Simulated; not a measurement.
# AlN: single-point calculation

The run: single-point calculation of AlN (P6₃mc, 4 atoms in the cell). Method and program: DFT, PBE, paw_fr, spin-orbit coupling.

The structure was made by swapping elements on the sites of another compound; it need not be a known phase. Figures and captions count atoms from 1; the log counts them from 0 in places.

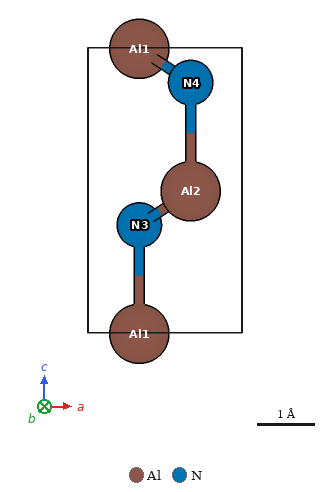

**Figure 1.** The structure as given in the input (ball-and-stick view of the cell of the calculation, along the b axis; atoms are numbered from 1 in the order of the input).

## Input
```yaml
crystal:
  lattice:
    - [3.130235306, 0.0, 0.0]
    - [-1.565117653, 2.7108632949, 0.0]
    - [0.0, 0.0, 5.0178952449]
  atoms:
    - { symbol: Al, position: [0.3333333333, 0.6666666667, -0.0033061487] }
    - { symbol: Al, position: [0.6666666667, 0.3333333333, 0.4966938513] }
    - { symbol: "N", position: [0.3333333333, 0.6666666667, 0.3783061487] }
    - { symbol: "N", position: [0.6666666667, 0.3333333333, 0.8783061487] }
basis:
  ecutwfc: 420
kpoints:
  mp_grid: { grid: [6, 6, 3] }
hamiltonian:
  xc: pbe
  pseudopotentials: { kind: paw_fr }
scf:
  occupations: { method: gaussian, width: 0.02 }
output:
  forces: true
  eigenvalues: true
  stress: true
magnetization:
  noncollinear: true
  spin_orbit: true
```

Hardware: 1 thread of Arm Neoverse V1, 24 GiB of memory available, shared host.

Run as:
```bash
dft run input.yaml --threads 1 --pin off --max-ram 2560MiB --backend cpu --events-out ev --progress --plain --runs-dir out
```

## What the program printed
```
Engine: dft, aarch64-unknown-linux-gnu
Pseudopotentials: kind: paw_fr
Pseudopotential: Al, paw_fr, valence charge 3, recommended cutoff 420 eV (normal), Al.paw#standard-fr
Pseudopotential: N, paw_fr, valence charge 5, recommended cutoff 420 eV (normal), N.paw#standard-fr
Functional definition: PBE
  parameter kappa = 0.804
  parameter beta = 0.06672455060314922
  exchange = pbe_x(kappa = kappa, mu = beta*pi^2/3)
  correlation = pbe_c(beta = beta)
non-collinear run that drives no moment, with spin-orbit: no starting moment large enough to seed its density (crystal.atoms[].spin), no starting occupations that ask for one, no magnetisation constraint and no magnetic field, so the semilocal B_xc is pinned to zero
Crystal: 4 atoms, lattice volume = 42.580 Å³
Basis set: ecut = 420 eV, 833 PW (Γ), exchange–correlation on 48×48×72 points (8 copies of the dense FFT grid, shifted against one another)
Bands: 24, of which v1, the nominal top of the filled ones, is band 16 counted from 1 (15 counted from 0)
Symmetry: 12 space group operations + 12 with time reversal
Magnetic group: BNS 186.204 (UNI 1434), of the structure as read, at distance tolerance 3.5e-5 Å
k-points: 14 of 108 (time reversal used)
Projection manifold: j_resolved (fully-relativistic pseudo-atomic orbitals)
Non-local potential: Al, projectors of the file, l = 0: 2, l = 1: 4, l = 2: 2
Non-local potential: N, projectors of the file, l = 0: 2, l = 1: 4, l = 2: 2
PAW form: soft (Blöchl's): semilocal exchange-correlation on the pseudo side does not see the compensation charge
PAW one-centre angular grid: Al, 110 points (default); XC on 64 Gauss nodes
PAW one-centre angular grid: N, 110 points (default); XC on 64 Gauss nodes
Initial density: superposition of atomic densities (chi_scale 0.1, normalization cell, long waves kept (reshape's long-wave potential 0.00 eV rms))
Initial wavefunctions: pseudopotential atomic-orbital guess
Functional: x = pbe(κ = 0.804, μ = 0.2195149727645171), c = pbe(β = 0.06672455060314922)
SCF iter   1: F=—  HF=-1851.314700 eV  |F-HF|=—  |Δ(HF+E_count)|=         —  Δρ=1.36e-1  dr2=9.72e0  dr2_m=0.00e0 (ungated)  ethr=3.10e-3  |M|=0.00e0 ∫|m|=0.00e0 μB  |m|>n=0.0e0 m-floor=0.0e0 τ_xc=0.0e0  β_m=0.30  ⟨swp⟩=6.6  Hψ=1942  notcnv=0
preconditioner: auto → none  [insulator: Δε(μ)=5.262 eV  Ē_g=14.094 eV  σ=0.020 eV  W_gap=1.00  n_scr=2 (ndim 8)  ℏωp=22.8 eV  f_vac=0.000  D(μ)=0.00/eV (n_scr^D=0)  ε∞_Penn≈3.6]
SCF iter   2: F=—  HF=-1848.649326 eV  |F-HF|=—  |Δ(HF+E_count)|=    2.67e0  Δρ=4.38e-2  dr2=7.16e-1  dr2_m=0.00e0 (ungated)  ethr=3.10e-3  |M|=0.00e0 ∫|m|=0.00e0 μB  |m|>n=0.0e0 m-floor=0.0e0 τ_xc=0.0e0  β_m=0.34  ⟨swp⟩=3.0  Hψ=782  notcnv=0  defer=54
SCF iter   3: F=—  HF=-1848.522627 eV  |F-HF|=—  |Δ(HF+E_count)|=   1.27e-1  Δρ=2.74e-2  dr2=1.56e-1  dr2_m=0.00e0 (ungated)  ethr=3.10e-3  |M|=0.00e0 ∫|m|=0.00e0 μB  |m|>n=0.0e0 m-floor=0.0e0 τ_xc=0.0e0  β_m=0.61  ⟨swp⟩=2.3  Hψ=524  notcnv=0  defer=54
SCF iter   4: F=—  HF=-1848.509128 eV  |F-HF|=—  |Δ(HF+E_count)|=   1.35e-2  Δρ=9.57e-4  dr2=1.81e-4  dr2_m=0.00e0 (ungated)  ethr=9.77e-4  |M|=0.00e0 ∫|m|=0.00e0 μB  |m|>n=0.0e0 m-floor=0.0e0 τ_xc=0.0e0  β_m=0.64  ⟨swp⟩=2.0  Hψ=340  notcnv=0  defer=54
SCF iter   5: F=—  HF=-1848.509193 eV  |F-HF|=—  |Δ(HF+E_count)|=   6.48e-5  Δρ=2.68e-4  dr2=1.03e-5  dr2_m=0.00e0 (ungated)  ethr=1.13e-6  |M|=0.00e0 ∫|m|=0.00e0 μB  |m|>n=0.0e0 m-floor=0.0e0 τ_xc=0.0e0  β_m=0.80  ⟨swp⟩=2.5  Hψ=494  notcnv=0  defer=54
SCF iter   6: F=—  HF=-1848.509208 eV  |F-HF|=—  |Δ(HF+E_count)|=   1.58e-5  Δρ=2.08e-5  dr2=8.27e-8  dr2_m=0.00e0 (ungated)  ethr=6.25e-10  |M|=0.00e0 ∫|m|=0.00e0 μB  |m|>n=0.0e0 m-floor=0.0e0 τ_xc=0.0e0  β_m=0.83  ⟨swp⟩=9.6  Hψ=1931  notcnv=0
SCF iter   7: F=-1848.509209 eV  HF=-1848.509209 eV  |F-HF|=9.53e-10  |Δ(HF+E_count)|=   5.95e-8  Δρ=1.86e-6  dr2=6.92e-10  dr2_m=0.00e0 (ungated)  ethr=5.17e-10  |M|=0.00e0 ∫|m|=0.00e0 μB  |m|>n=0.0e0 m-floor=0.0e0 τ_xc=0.0e0  ⟨swp⟩=1.9  Hψ=1104  notcnv=0
SCF 1 converged in 7 iterations: F = -1848.509209 eV  dr2 = 6.92e-10
  greatest PAW one-centre occupation: 0.787 electrons in one spin orbital (limit 2), on the N atom at site 3 (counted from 0), in its partial waves of l = 0
```

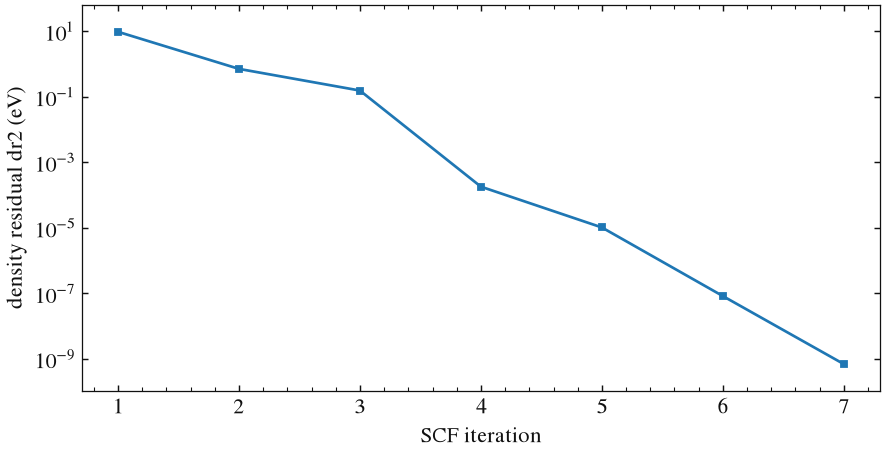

**Figure 2.** Convergence of the self-consistent field: density residual dr2 against the SCF iteration. The residual falls at every step.

```
SCF converged after 7 iterations
Magnetization: |M| = 0.0000 μB,  M = (+0.0000, +0.0000, +0.0000) μB
Absolute magnetization: 0.0000 μB (∫|m|)
  site 0: m = (+0.0000, +0.0000, +0.0000) μB, |m| = 0.0000 μB  (R = 0.78 Å)
  site 1: m = (+0.0000, +0.0000, +0.0000) μB, |m| = 0.0000 μB  (R = 0.78 Å)
  site 2: m = (+0.0000, +0.0000, +0.0000) μB, |m| = 0.0000 μB  (R = 0.78 Å)
  site 3: m = (+0.0000, +0.0000, +0.0000) μB, |m| = 0.0000 μB  (R = 0.78 Å)
Free energy (F): -1848.509209 eV
Harris-Foulkes:  -1848.509209 eV  (|F-HF|=9.53e-10)
Internal energy: -1848.509209 eV  (E = F + TS)
E sigma→0 (E₀):  -1848.509209 eV
Fermi energy:    8.962900 eV
--- Per-component energies (eV) ---
  E_band       = 27.883126
  E_kinetic    = 317.346308
  E_local      = -451.638947  (includes V_loc(G=0)·N_el)
  E_nonlocal   = 110.502327
  E_hartree    = 156.666540
  E_xc         = -203.246511
  E_vxc        = -215.382443  (∫ρ·V_xc dr)
  E_paw        = -1190.085803  (= ΣΔE_a)
  E_vpaw       = -46.277232  (= ΣTr[D̂ρ^β])
  E_aug_tail   = 0.000195  (compensation charges beyond the density's cutoff)
  E_ewald      = -588.053317
  E_smearing   = -0.000000  (= −TS)
  E_closure    = 0.000000  (closes the sum)
  Σ components = -1848.509209   (vs F -1848.509209, Δ=0.00e0)
--- Forces (eV/Å), atoms counted from 1 ---
  atom   1  Al     0.00000000     0.00000000     0.00428857
  atom   2  Al     0.00000000    -0.00000000     0.00428857
  atom   3  N      0.00000000    -0.00000000    -0.00428664
  atom   4  N      0.00000000     0.00000000    -0.00428664
  max |Σ_I F_I| component: 3.87e-6 eV/Å
--- Stress (GPa, compression-positive) ---
        0.004445       0.000000      -0.000000
        0.000000       0.004445       0.000000
       -0.000000       0.000000      -0.028440
  P = ⅓ Tr σ = -0.0065 GPa (-0.065 kbar)
--- Band table (eV; the first three rows and the last of 14) ---
  k-point 0: bands = ["-8.1104", "-8.1104", "-6.0321", "-6.0321", "1.0489", "1.0489", "6.0947", "6.0947", "6.1099", "6.1099", "6.7352", "6.7352", "6.7483", "6.7483", "6.9470", "6.9470", "10.9788", "10.9788", "13.4575", "13.4575", "17.3992", "17.3992", "17.9669", "17.9669"]
  k-point 1: bands = ["-7.7066", "-7.7066", "-6.7061", "-6.7061", "2.3573", "2.3573", "5.0637", "5.0637", "6.2481", "6.2481", "6.2627", "6.2627", "6.5687", "6.5687", "6.5820", "6.5820", "12.4399", "12.4399", "13.5777", "13.5777", "16.9508", "16.9508", "17.9302", "17.9302"]
  k-point 2: bands = ["-7.7718", "-7.7718", "-5.8504", "-5.8482", "1.4574", "1.4601", "4.6994", "4.7016", "5.4550", "5.4566", "5.7180", "5.7180", "6.6607", "6.6609", "6.7767", "6.7793", "12.2649", "12.2665", "14.5203", "14.5233", "16.0324", "16.0330", "16.5976", "16.6035"]
  k-point 13: bands = ["-5.6547", "-5.6531", "-5.6511", "-5.6511", "2.3501", "2.3515", "2.3556", "2.3556", "2.6638", "2.6638", "3.7671", "3.7671", "5.8296", "5.8332", "5.8352", "5.8352", "13.3191", "13.3191", "14.9145", "14.9145", "15.0532", "15.0550", "15.0570", "15.0570"]
```

## Summary

```json
{"quantity": "outcome", "value": "converged"}
{"quantity": "space group (tolerance 0.01 Å)", "value": "P6₃mc (186)"}
{"quantity": "electrons treated", "value": "16"}
{"quantity": "free energy", "value": "−1848.5092 eV"}
{"quantity": "Fermi energy", "value": "8.963 eV"}
{"quantity": "gap on the k-point mesh", "value": "4.03 eV"}
{"quantity": "net moment of the cell", "value": "0.00 μB"}
{"quantity": "integrated absolute moment", "value": "0.00 μB"}
{"quantity": "pressure", "value": "−0.01 GPa"}
{"quantity": "largest force (length of the vector)", "value": "0.004 eV/Å"}
{"quantity": "wall time", "value": "4.4 s"}
{"quantity": "peak memory", "value": "0.32 GiB"}
```

## Notes

Settings chosen away from the usual ones: kpoints.mp_grid.grid set to [6, 6, 3] (from [12, 12, 6]); hamiltonian.pseudopotentials set to {"kind": "paw_fr"}; magnetization set to {"noncollinear": true, "spin_orbit": true}. These settings are looser than, or depart from, a standard set-up, so the numbers are not reference values for this system.
